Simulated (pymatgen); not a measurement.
# Powder pattern of TiAl₂O₅

TiAl₂O₅ is orthorhombic, space group Cmcm (No. 63). What is shown is a simulation from the crystal structure: Fe Kα radiation (1.9373 Å), from 10° to 75°, kinematic theory, B factors of 0.3 to 0.4 Å². Lines under 1 % of the strongest are left out.

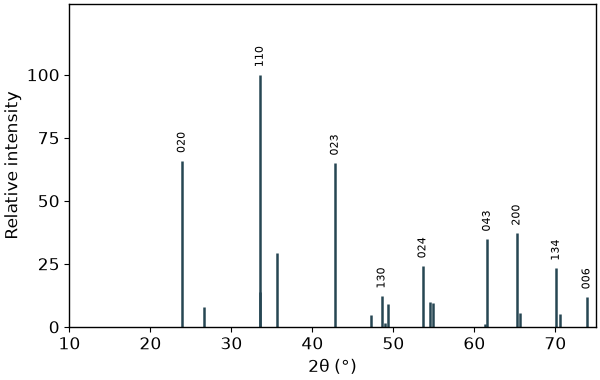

## Questions

1. What d belongs to the highest line, at 2θ = 33.58°?
2. Where would the line at 61.62° stand with Co Kα radiation (1.79026 Å)?

## Answers

1. d = λ / (2 sin θ) = 1.9373 / (2 × sin 16.790°) = 3.353 Å; the planes are (110).
2. The spacing stays at 1.891 Å, so sin θ = 1.79026 / (2 × 1.891) = 0.4734 and 2θ = 56.5°.

Cost of the run (pymatgen, X-ray powder pattern, TiAl2O5): 1.9 s of wall time on 1 thread of Arm Neoverse N1, shared host.
